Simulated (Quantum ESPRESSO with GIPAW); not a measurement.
# Si3N4: how strain moves the 15N line

GIPAW runs (PBEsol, plane-wave PAW from pslibrary 1.0.0 recipes, cutoffs 55 and 340 Ry, one 3×3×7 mesh for all shielding runs; Quantum ESPRESSO with GIPAW, a patched development version; no spin-orbit coupling, no macroscopic shape term) on Si3N4, space group P6_3/m before straining. The cell below is strained along the z axis of the cell given, with the other two held, and the atoms are relaxed in pw.x at each strain, zero included.

```xyz
14
Lattice="7.6044 0.0000 0.0000 -3.8022 6.5856 0.0000 0.0000 0.0000 2.9063" Properties=species:S:1:pos:R:3 pbc="T T T"
Si   -0.2262    2.6761    2.1797
Si    2.2045    1.5340    0.7266
Si   -1.3715    5.4434    2.1797
Si    4.0284    3.9095    0.7266
Si    1.5977    5.0516    2.1797
Si    5.1737    1.1422    0.7266
N     0.0000    4.3904    2.1797
N     3.8022    2.1952    0.7266
N     1.3652    1.9800    2.1797
N    -1.4048    6.3933    0.7266
N     4.8343    4.4133    2.1797
N     2.4370    4.6056    0.7266
N     5.2070    0.1923    2.1797
N    -1.0321    2.1723    0.7266
```

The cell is an entry of the Crystallography Open Database; it need not be the form that is stable at ambient conditions.

The bonds are those of N(2) (atom 9; bound to Si3). One row is withheld.

| strain (%) | mean bond (Å) | σ_iso Si (ppm) | σ_iso N(1) (ppm) | σ_iso N(2) (ppm) | span N(2) (ppm) |
| --- | --- | --- | --- | --- | --- |
| -2 | 1.7232 | 374.57 | 110.23 | 136.67 | 41.1 |
| -1.5 | 1.7265 | 374.41 | 110.93 | 135.72 | 40.5 |
| -1 | 1.7298 | ? | ? | ? | ? |
| 0 | 1.7366 | 374.01 | 112.21 | 132.51 | 38.0 |
| +0.5 | 1.7402 | 373.88 | 112.43 | 131.32 | 37.0 |
| +1 | 1.7434 | 373.75 | 112.61 | 130.05 | 36.0 |
| +2 | 1.7502 | 373.42 | 112.95 | 127.33 | 34.0 |

**Task.** Fit σ_iso of N(2) against strain, judge whether a straight line is enough, and predict the withheld row at -1 %.

1. With n = 6: Σx = 0.000, Σy = 793.60, Σx² = 11.5000, Σxy = -26.550.

2. Slope b = (nΣxy − ΣxΣy)/(nΣx² − (Σx)²) = -2.31 ppm per %, intercept a = (Σy − bΣx)/n = 132.27 ppm.

3. Residuals (run less line), in the order of the table: -0.21, -0.01, +0.24, +0.21, +0.09, -0.32 ppm. They bend in one sense; the largest is 3.4 % of the range of σ, so a quadratic term is needed: σ = 132.51 − 2.334 x − 0.129 x², with residuals of 0.01 ppm or less.

4. At -1 % (inside the fitted range) the line gives 134.58 ppm and the parabola 134.72 ppm.

5. The run gives:

```
strain (%)  mean bond (Å)  σ_iso Si (ppm)  σ_iso N(1) (ppm)  σ_iso N(2) (ppm)  span N(2) (ppm)
        -1         1.7298          374.26            111.48            134.72             39.8
```

Prediction less run: the line misses by -0.14 ppm, the parabola hits it to the digits shown. By the parabola, a strain of +1 % changes σ of N(2) by -2.46 ppm and one of −1 % by +2.21 ppm; the mean slope is -2.31 ppm per %, or 3.4 ppm for 0.01 Å of mean bond length. The shift moves the opposite way, scaled by the slope of a reference line. Over the table σ of Si goes from 374.57 to 373.42 ppm. Over the table σ of N(1) goes from 110.23 to 112.95 ppm. Zero strain is the database's lattice with relaxed atoms, not this functional's rest cell, and neither cutoff nor mesh was tested for the slopes. The omitted shape term, common to all sites, changes with strain too. This build of gipaw.x prints that it is not audited and that its numbers are no references by themselves. The relaxations ran on cheaper settings and stop at small residual forces, which adds noise that small residuals can't be told from.

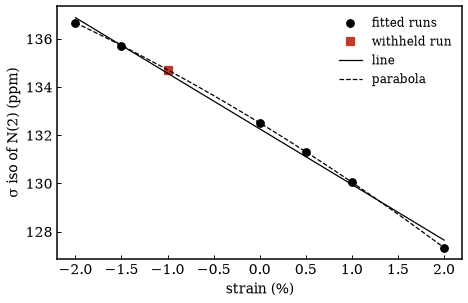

σ_iso of N(2) against strain.

Wall times in the study that this comes from, which may hold more runs than are used here (PBEsol, Si3N4, 14 atoms, k-mesh 3×3×7, cutoff 55 Ry), all on 4 MPI ranks of Arm Neoverse V1, shared host:

| program | run | runs | wall time |
| --- | --- | --- | --- |
| Quantum ESPRESSO's pw.x | SCF | 7 | 40 to 50 s each |
| Quantum ESPRESSO's gipaw.x | NMR shieldings | 7 | 8.2 to 8.5 min each |

Each time is that of one step. Some steps read the files of earlier runs, which need not all be listed here.

[Banner, clock, file and message-heading lines were taken out of the pw.x and gipaw.x logs.]

[Logs are printed without paths, hosts, clocks, repeated set-up lines and the standing remarks that a program may print on its own settings, such as how far it seeks lower states.]

[Hosts, paths, dates, database ids (printed as entryN), source tags and the programs' standing remarks are cut or masked in the printed files.]

[This study's Quantum ESPRESSO runs used a patched development version (8.0dev).]
